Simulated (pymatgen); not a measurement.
# X-ray and neutron powder patterns of K₂MgH₄

K₂MgH₄, tetragonal, space group I4/mmm (No. 139), with a = 4.036 Å and c = 13.592 Å. Both patterns were computed from this one structure by kinematic theory, for X-rays of 0.4138 Å and neutrons of 1 Å (nuclear scattering alone). The axis d doesn’t depend on the wavelength, so lines of the same planes stand at the same place.

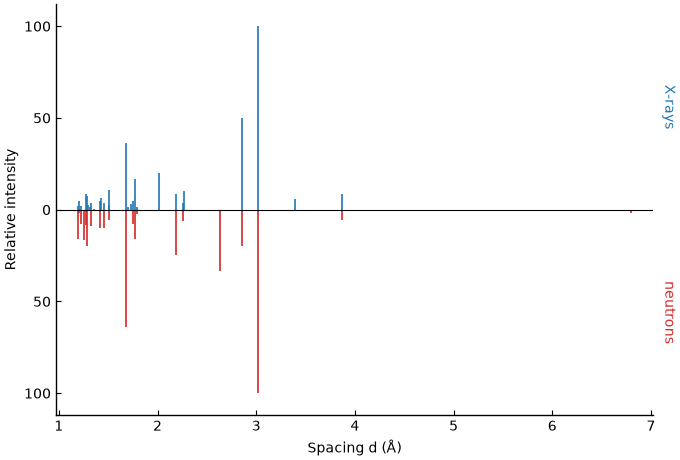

(103), at d = 3.014 Å, is the strongest line with both in the range shown. (213) goes from 37 % with X-rays to 64 % with neutrons. (110) goes from 50 % with X-rays to 20 % with neutrons. X-rays scatter from electrons, so K with 19 of them outweighs H with 1, and the atoms' scattering falls off towards small d. Neutrons scatter from nuclei, without such a fall-off, and with scattering lengths that have nothing to do with the number of electrons: 3.7 fm for K, 5.4 fm for Mg and −3.7 fm for H. The negative sign of H means a phase opposite to that of the other nuclei. Both patterns are scaled to their strongest line in the range shown; lines under about 0.5 % are missing.

What the underlying runs cost (pymatgen, K2MgH4), all on 1 thread of Arm Neoverse N1, shared host:

| run | wall time |
| --- | --- |
| X-ray powder pattern | 1.9 s |
| neutron powder pattern | 1.9 s |
